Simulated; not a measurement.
# WO2 (model structure) sheet: optical absorption, part 2 of 2

Aim: how much light one layer of WO2 (model structure) absorbs, and at which energies. The cell was made here by substitution or stacking, whether or not such a phase is known.

DFT, PBE, plane-wave PAW, default files, scalar-relativistic, independent-particle optical response without local fields.

So far: Set-up; Relaxation.

## (3) Ground state and bands

The self-consistent density comes first; it also tells whether there is a gap, which decides the occupations and the need for a Drude term.

This step: DFT, PBE, plane-wave PAW, default files, scalar-relativistic, ground state.

The cell differs from the one that the last finished run ended in (c 28.861 → 17.470 Å).

input.yaml

```yaml
crystal:
  lattice:
    - [2.834118549, 3.2e-09, 0.0]
    - [-1.4170592772, 2.4544186592, 0.0]
    - [0.0, 0.0, 17.47]
  atoms:
    - { symbol: W, position: [0.6666666667, 0.3333333333, 0.5] }
    - { symbol: O, position: [0.0, 0.0, 0.5707376637] }
    - { symbol: O, position: [0.0, 0.0, 0.4292623363] }
kpoints:
  mp_grid: { grid: [11, 11, 1] }
  band_path:
    path:
      - [0.0, 0.0, 0.0]
      - [0.5, 0.0, 0.0]
      - [0.33333333, 0.33333333, 0.0]
      - [0.0, 0.0, 0.0]
    npoints: 20
scf:
  occupations: { method: fermi_dirac, width: 0.05 }
  n_extra_bands: 7
hamiltonian:
  xc: pbe
  pseudopotentials: { kind: paw }
output:
  forces: true
  stress: true
  populations: true
  write_bands: true
```

Started as:

```bash
$ dft run input.yaml --threads 4 --pin off --max-ram 8192MiB --backend cpu --events-out ev --progress --plain --runs-dir out
```

Numbers of over 12 decimals in the logs are rounded to 6 here.

Output:

```text
[...]
Crystal: 3 atoms, lattice volume = 121.523 Å³
Basis set: ecut = 420 eV, 2387 PW (Γ), exchange–correlation on 40×40×240 points (8 copies of the dense FFT grid, shifted against one another)
Bands: 20, of which v1, the nominal top of the filled ones, is band 13 counted from 1 (12 counted from 0)
Symmetry: 12 space group operations
[...]
k-points: 16 of 121 (time reversal used)
[...]
SCF iter   1: F=—  HF=-11520.529581 eV  |F-HF|=—  |Δ(HF+E_count)|=         —  Δρ=6.82e-3  dr2=7.94e-2  ethr=1.77e-3  ⟨swp⟩=8.5  Hψ=2186  notcnv=0
[...]
SCF iter   7: F=-11520.520281 eV  HF=-11520.520281 eV  |F-HF|=6.44e-10  |Δ(HF+E_count)|=   2.14e-7  Δρ=4.02e-6  dr2=8.37e-9  ethr=3.85e-10  ⟨swp⟩=14.9  Hψ=2069  notcnv=0
SCF 1 converged in 7 iterations: F = -11520.520281 eV  dr2 = 8.37e-9
[...]
NSCF: frozen V_eff on 61 k-points
SCF converged after 7 iterations
Free energy (F): -11520.520281 eV
[...]
Internal energy: -11520.520281 eV  (E = F + TS)
E sigma→0 (E₀):  -11520.520281 eV
Entropy (-TS):   -0.000000 eV (-0.000 meV/atom)
Fermi energy:    -0.102317 eV
[...]
--- Forces (eV/Å), atoms counted from 1 ---
  atom   1  W     -0.00000000    -0.00000000     0.00000000
  atom   2  O      0.00000000    -0.00000000     0.00321154
  atom   3  O     -0.00000000    -0.00000000    -0.00321154
  max |Σ_I F_I| component: 1.20e-16 eV/Å
--- Stress (GPa, compression-positive) ---
        0.014683       0.000000       0.000000
        0.000000       0.014683       0.000000
        0.000000       0.000000       0.012326
  P = ⅓ Tr σ = 0.0139 GPa (0.139 kbar)
--- Band table (eV; the first three rows and the last of 16) ---
  k-point 0: bands = [... 9 lower, -5.3233, -5.3233, -4.3540, -0.8250, 1.0770, 1.0770, 2.0274, 2.1038, ... 3 higher]
  k-point 1: bands = [... 9 lower, -5.6308, -5.4822, -4.1732, -1.1095, 1.1169, 1.2315, 1.9626, 2.3213, ... 3 higher]
  k-point 2: bands = [... 9 lower, -6.1573, -5.8695, -4.0440, -1.8464, 1.2786, 1.6129, 1.8861, 2.8607, ... 3 higher]
  k-point 15: bands = [... 9 lower, -6.1679, -5.3913, -4.6430, -2.4804, 0.7090, 3.5005, 3.6563, 4.2170, ... 3 higher]
--- Löwdin populations: 3 sites ---
  site symbol       q [e]
     0      W     12.7308
     1      O      6.5544
     2      O      6.5544
  spilling = 0.006166 (of n_electrons = 26.000000)
```

Run time: 8.8 s. Hardware: 4 threads of Arm Neoverse N1, shared host; peak memory 0.41 GiB; 25 s of CPU time.

This step gave:

| Property | Result |
| --- | --- |
| free energy | -11520.5203 eV |
| Fermi energy | -0.1023 eV |
| gap by band count | 1.534 eV |
| electrons | 26 |
| symmetry operations | 12 |
| gap on the path | 1.370 eV |
| least direct gap on the path | 1.902 eV |

There is a gap, 1.37 eV on the path, so no carriers' term is needed.

The electronic bands at the labelled points (eV, zero at the Fermi level; v1 is the highest filled band, c1 the lowest empty one):

```csv
point,v4,v3,v2,v1,c1,c2,c3,c4
Γ,-5.22,-5.22,-4.25,-0.72,1.18,1.18,2.13,2.21
M,-6.79,-4.74,-4.26,-2.17,2.47,2.93,2.93,4.43
K,-6.44,-5.16,-4.64,-2.31,0.65,3.67,3.81,4.32
Γ,-5.22,-5.22,-4.25,-0.72,1.18,1.18,2.13,2.21
```

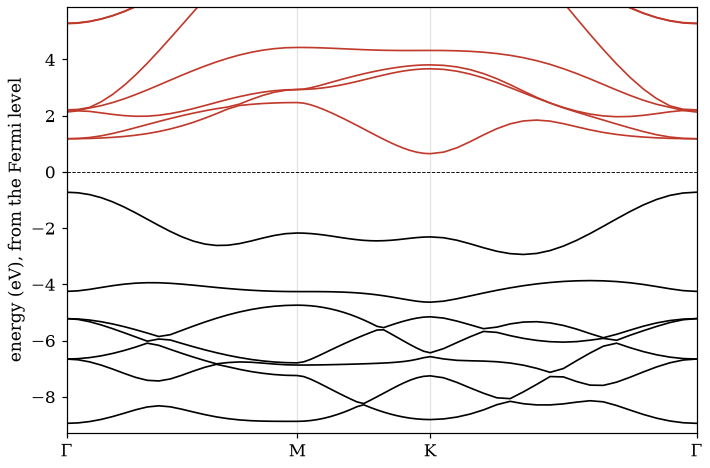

Electronic bands along the path; lines of filled and empty bands in two colours.

## (4) Spectrum

With the density converged, the vertical transitions are summed over the zone.

This step: DFT, PBE, plane-wave PAW, default files, scalar-relativistic, independent-particle optical response without local fields.

input.yaml, the sections that differ from step 3:

```yaml
kpoints:
  mp_grid: { grid: [11, 11, 1] }
scf:
  occupations: { method: fixed }
output:
  optics:
    e_range: [0, 15]
    de: 0.05
    sigma: 0.1
    nscf_kmesh: { grid: [21, 21, 1] }
    bands: { spectra_wanted_up_to: 15 }
# crystal, hamiltonian: as in step 3
```

Output:

```text
[...]
Crystal: 3 atoms, lattice volume = 121.523 Å³
Basis set: ecut = 420 eV, 2387 PW (Γ)
Bands: 17, of which v1, the nominal top of the filled ones, is band 13 counted from 1 (12 counted from 0)
Symmetry: 12 space group operations
[...]
k-points: 16 of 121 (time reversal used)
[...]
SCF iter   1: F=—  HF=-11520.529162 eV  |F-HF|=—  |Δ(HF+E_count)|=         —  Δρ=6.63e-3  dr2=7.69e-2  ethr=1.77e-3  ⟨swp⟩=6.7  Hψ=1637  notcnv=0  defer=18
[...]
SCF iter  10: F=-11520.520327 eV  HF=-11520.520327 eV  |F-HF|=0.00e0  |Δ(HF+E_count)|=  1.46e-11  Δρ=1.95e-8  dr2=2.30e-13  ethr=1.00e-12  ⟨swp⟩=6.6  Hψ=917  notcnv=0
SCF 1 converged in 10 iterations: F = -11520.520327 eV  dr2 = 2.30e-13
[...]
output.optics: what the bands over the 38 summed would add to eps1, eps2 and the energy-loss function is held between a lower and an upper bound (9 Lanczos steps). eps1, eps2 and their loss function (loss_summed_bands) are given on every row as the summed bands alone make them. Along an axis, on a row where the two bounds hold the loss function to about 1 % of the greater of itself and 0.5 % of |1/eps|, its cell (loss_completed) is given, with the completed eps1 and eps2 that it is formed of (a cell that is left empty reads nan in the table and null in the record). The two bounds hold it so along every axis on all 301 rows up to 15.000 eV. [rest of the remark cut]
SCF converged after 10 iterations
Free energy (F): -11520.520327 eV
[...]
Internal energy: -11520.520327 eV  (E = F + TS)
E sigma→0 (E₀):  -11520.520327 eV
Fermi energy:    -0.824948 eV
[...]
--- Band table (eV; the first three rows and the last of 16) ---
  k-point 0: bands = [... 9 lower, -5.3232, -5.3232, -4.3540, -0.8249, 1.0770, 1.0770, 2.0275, 2.1038]
  k-point 1: bands = [... 9 lower, -5.6308, -5.4821, -4.1731, -1.1094, 1.1169, 1.2315, 1.9626, 2.3213]
  k-point 2: bands = [... 9 lower, -6.1573, -5.8694, -4.0439, -1.8464, 1.2787, 1.6129, 1.8861, 2.8607]
  k-point 15: bands = [... 9 lower, -6.1679, -5.3912, -4.6430, -2.4804, 0.7090, 3.5006, 3.6563, 4.2170]
```

It took 48 s on 4 threads; peak memory 0.75 GiB; 2.5 min of CPU time.

Numbers from this step:

| Property | Result |
| --- | --- |
| static polarisability along x | 4.303 Å |
| onset (0.5 % absorbance, or the direct gap if higher) | 1.902 eV |
| strongest absorbance peak | 8.914 eV |
| peak absorbance | 25.15 % |
| least direct gap on the mesh | 1.902 eV |
| bands summed | 38 |
| spectra valid up to | 20.17 eV |
| program's estimate of the k-sum error in Im epsilon | 0.07 % |
| electrons in the f-sum | 17.00 |

The absorbance of the free sheet, E ∥ x or y has structure finer than the step of the table below, so its rows give means over 1 eV, whole bins alone (the curve runs from 0 to 15 eV). Peaks (eV: height): 4.7: 22.2, 5.2: 10.9, 6.0: 11.6, 7.7: 19.9, 8.9: 25.1.

The absorbance of the free sheet, E ∥ x or y by photon energy; means over each step:

```csv
photon energy (eV),"absorbance of the free sheet, E ∥ x or y (%)"
1,0
2,2.70
3,6.56
4,11.6
5,11.8
6,6.58
7,8.30
8,17.3
9,18.8
10,10.1
11,5.51
12,4.44
13,3.45
14,3.19
```

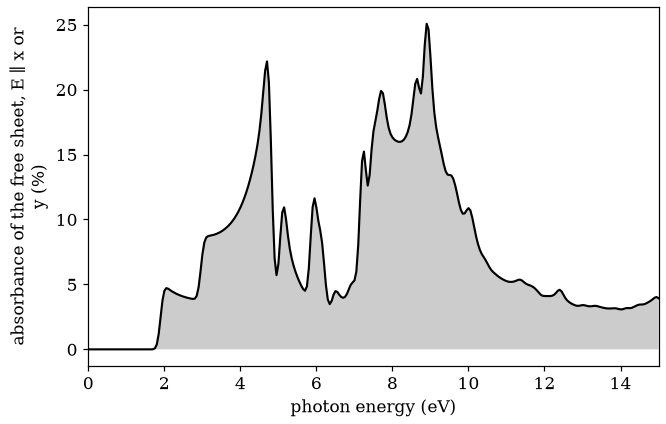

Absorbance of the free sheet, E ∥ x or y, plotted against photon energy.

The Im polarisability per area, E ∥ x or y has structure finer than the step of the table below, so its rows give means over 1 eV, whole bins alone (the curve runs from 0 to 15 eV). Peaks (eV: height): 2.0: 3.80, 4.7: 9.72, 5.2: 3.76, 6.0: 3.49, 7.7: 5.15, 8.9: 6.08.

Im polarisability per area, E ∥ x or y against photon energy; means over each step:

```csv
photon energy (eV),"Im polarisability per area, E ∥ x or y (Å)"
1,0
2,2.04
3,3.63
4,5.14
5,4.53
6,1.88
7,2.07
8,4.17
9,4.19
10,1.80
11,0.837
12,0.611
13,0.433
14,0.370
```

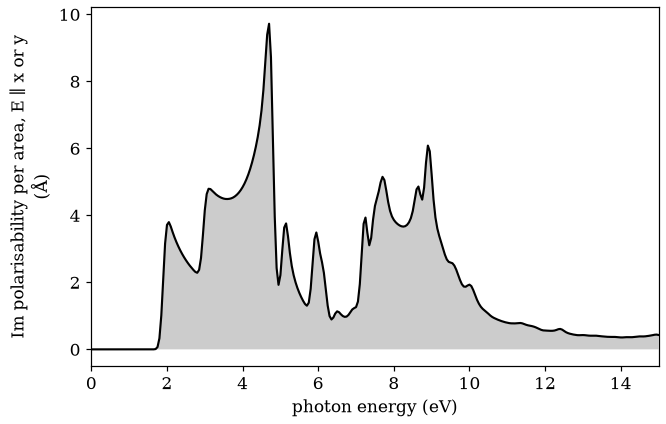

Im polarisability per area, E ∥ x or y, plotted against photon energy.

The Re polarisability per area, E ∥ x or y by photon energy:

```csv
photon energy (eV),"Re polarisability per area, E ∥ x or y (Å)"
0,4.30
1,4.67
2,6.78
3,6.12
4,3.47
5,-0.693
6,-0.133
7,2.61
8,0.119
9,-2.81
10,-2.12
11,-1.43
12,-1.03
13,-0.741
14,-0.500
15,-0.402
```

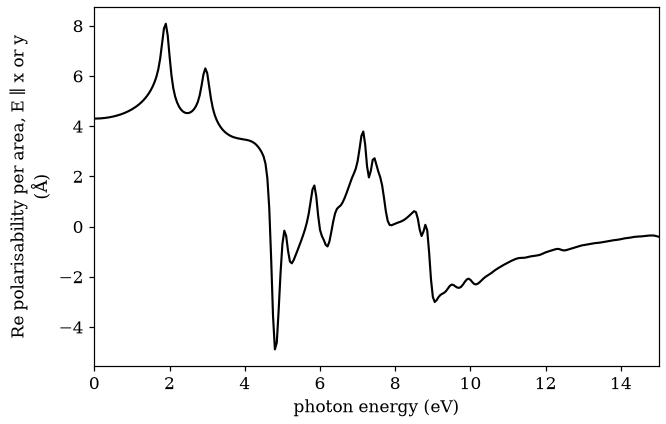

Re polarisability per area, E ∥ x or y, plotted against photon energy.

## (5) Static response with local fields

Perturbation theory gives the static response with local fields and the functional's kernel, and it needs no empty bands.

This step: DFT, PBE, plane-wave PAW, default files, scalar-relativistic, static field response by perturbation theory with local fields.

input.yaml, the sections that differ from step 4:

```yaml
crystal:
  lattice:
    - [2.834118549, 3.2e-09, 0.0]
    - [-1.4170592772, 2.4544186592, 0.0]
    - [0.0, 0.0, 17.47]
  atoms:
    - { symbol: W, position: [0.6666666667, 0.3333333333, 0.5] }
    - { symbol: O, position: [0.0, 0.0, 0.5707376637] }
    - { symbol: O, position: [0.0, 0.0, 0.4292623363] }
  periodic: [true, true, false]
dielectric: {}
# kpoints, scf, hamiltonian: as in step 4
# output: removed
```

Output:

```text
[...]
Warning: crystal.symmetry: narrowed to the stabiliser of the run's FFT grids — unitary ops 12 → 6. A dielectric: run reduces its k-points by its symmetry operations and, unless it solves one direction alone, fills in the field directions that it does not solve by them, which is exact only for operations that map its FFT grids onto themselves: under any other, a row that it fills in would bear another direction's share of the grids' error, or an atom's Born charges a like atom's. Excluded: 6 operations. The run can therefore solve more perturbations, solve them on more k-points, or both, and cost more. [rest of the remark cut]
[...]
Crystal: 3 atoms, lattice volume = 199.941 Å³
Basis set: ecut = 420 eV, 3913 PW (Γ), exchange–correlation on 40×40×400 points (8 copies of the dense FFT grid, shifted against one another)
Bands: 17, of which v1, the nominal top of the filled ones, is band 13 counted from 1 (12 counted from 0)
Symmetry: 12 space group operations
k-points: 36 of 121 (irreducible under 2 space group operations, time reversal used)
[...]
SCF iter   1: F=—  HF=-11520.527883 eV  |F-HF|=—  |Δ(HF+E_count)|=         —  Δρ=5.20e-3  dr2=7.68e-2  ethr=1.77e-3  ⟨swp⟩=7.7  Hψ=4478  notcnv=0  defer=56
[...]
SCF iter  10: F=-11520.520183 eV  HF=-11520.520183 eV  |F-HF|=4.55e-11  |Δ(HF+E_count)|=  3.27e-11  Δρ=7.06e-8  dr2=7.93e-12  ethr=1.00e-12  ⟨swp⟩=11.2  Hψ=2972  notcnv=0
SCF 1 converged in 10 iterations: F = -11520.520183 eV  dr2 = 7.93e-12
[...]
DFPT response loops at Γ: preconditioner auto → none (the input reference at scf.mixing.eps_inf says where Resta's filter doesn't serve); β = 0.50; Broyden in place of MSR1
── the response to a field inside a basis, on 12×12×1 k-points: an SCF that follows is theirs, and a resumed run solves both again ──
Bands: 14, of which v1, the nominal top of the filled ones, is band 13 counted from 1 (12 counted from 0)
k-points: 42 of 144 (irreducible under 2 space group operations, time reversal used)
[...]
Eigensolver: Dense (42 Hₖ)
SCF iter   1: F=—  HF=-11520.517579 eV  |F-HF|=—  |Δ(HF+E_count)|=         —  Δρ=2.11e-4  dr2=1.64e-5  ethr=1.00e-1
[...]
SCF iter   4: F=-11520.517582 eV  HF=-11520.517582 eV  |F-HF|=1.42e-8  |Δ(HF+E_count)|=   2.00e-6  Δρ=1.08e-5  dr2=7.54e-8  ethr=3.95e-8
SCF 1 converged in 4 iterations: F = -11520.517582 eV  dr2 = 7.54e-8
[...]
SCF converged after 10 iterations
Free energy (F): -11520.520183 eV
[...]
Internal energy: -11520.520183 eV  (E = F + TS)
E sigma→0 (E₀):  -11520.520183 eV
Fermi energy:    -6.319950 eV
[...]
--- Band table (eV; the first three rows and the last of 36) ---
  k-point 0: bands = [... 9 lower, -10.8183, -10.8183, -9.8489, -6.3200, -4.4180, -4.4180, -3.4676, -3.3913]
  k-point 1: bands = [... 9 lower, -11.1259, -10.9772, -9.6681, -6.6045, -4.3782, -4.2635, -3.5324, -3.1738]
  k-point 2: bands = [... 9 lower, -11.6523, -11.3645, -9.5387, -7.3415, -4.2163, -3.8821, -3.6089, -2.6344]
  k-point 35: bands = [... 9 lower, -11.5063, -10.9208, -9.7122, -8.4723, -3.8037, -2.6716, -2.5860, -1.4590]
--- Dielectric response (ions clamped): 3 representative field directions + reference, inside a basis on a mesh of 144 k-points (Σ response iterations 15) ---
  ε∞ (high-frequency dielectric tensor):
        2.804495     0.000000     0.000000
        0.000000     2.804495     0.000000
        0.000000     0.000000     1.118668
  α∞ (the layer's polarisability for a field applied outside it; Å, Gaussian; ε∞ is over the cell's 28.743 Å):
        4.127433     0.000000     0.000000
        0.000000     4.127433     0.000000
        0.000000     0.000000     0.271430
  Born effective charges Z* (e; rows j = field, columns β = displacement):
    site 0:
         3.39909    0.00000    0.00000
         0.00000    3.39909    0.00000
         0.00000    0.00000    0.41227
    site 1:
        -1.69955   -0.00000   -0.00000
        -0.00000   -1.69955   -0.00000
        -0.00000   -0.00000   -0.20614
    site 2:
        -1.69955   -0.00000   -0.00000
        -0.00000   -1.69955   -0.00000
        -0.00000   -0.00000   -0.20614
  Z* charge neutrality: 1.287e-3 e pre-enforcement
  solved inside a basis spanned on kpoints, on 12×12×1 k-points, its susceptibility summed on 16×16×1: ε∞ is read to err by 7.8e-3, Z* by 1.6e-2 e (field_mesh: kpoints solves on kpoints); Z* is corrected for what the basis lacks
```

Elapsed: 96 s, on 4 threads; peak memory 0.87 GiB.

This step gave:

```
static polarisability along x : 4.127 Å
```

Polarisability per area with local fields (Å):

```
4.13 0.00 0.00
0.00 4.13 0.00
0.00 0.00 0.27
```

Diagonal elements. Born, by row:

```csv
atom,Z*xx (e),Z*yy (e),Z*zz (e)
W1,3.399,3.399,0.412
O2,-1.7,-1.7,-0.206
O3,-1.7,-1.7,-0.206
```

The principal values of the polarisability per area with local fields are 0.27, 4.13 and 4.13 Å.

## (6) What came out

```yaml
gap_on_the_path: 1.37 eV
least_direct_gap_on_the_path: 1.90 eV
static_polarisability_along_x: 4.30 Å
onset_0p5_absorbance_or_the_direct_gap_if_higher: 1.90 eV
strongest_absorbance_peak: 8.91 eV
peak_absorbance: 25.2 %
static_polarisability_along_x_static_response_with_local_fields: 4.13 Å
```

At this level (PBE, independent particles) the WO2 sheet has a static in-plane polarisability of 4.30 Å (4.13 Å with local fields) and absorbs 4.4 % of green light at normal incidence. The gap is indirect (1.37 eV), so absorption without phonons can begin only at the direct gap of 1.90 eV. Lines 0.1 eV wide carry a tail of absorption under the direct gap, past the threshold already at 1.81 eV. In the base run the highest peak of the absorbance is 25.2 % of normally incident light, at 8.91 eV (E ∥ x, up to 15 eV). With local fields and the functional's kernel the static response is 4.13 against 4.30 for independent particles (-4 %). In the base spectrum excitons and phonon-assisted transitions are missing, and so are local fields; PBE gaps are as a rule too small, which pulls the onset down and the polarisability up. In the base run ε includes the program's bounded estimate of what the bands above those summed add. Spin-orbit coupling is left out although heavy atoms are present. In the base run the cell is 17.5 Å high, and the in-plane polarisability is (ε − 1) times that height over 4π; a run in another cell uses its own height.

[Logs are printed without paths, hosts, clocks, repeated set-up lines and the standing remarks that a program may print on its own settings, such as how far it seeks lower states.]

[Hosts, paths, dates, database ids (printed as entryN), source tags and the programs' standing remarks are cut or masked in the printed files.]
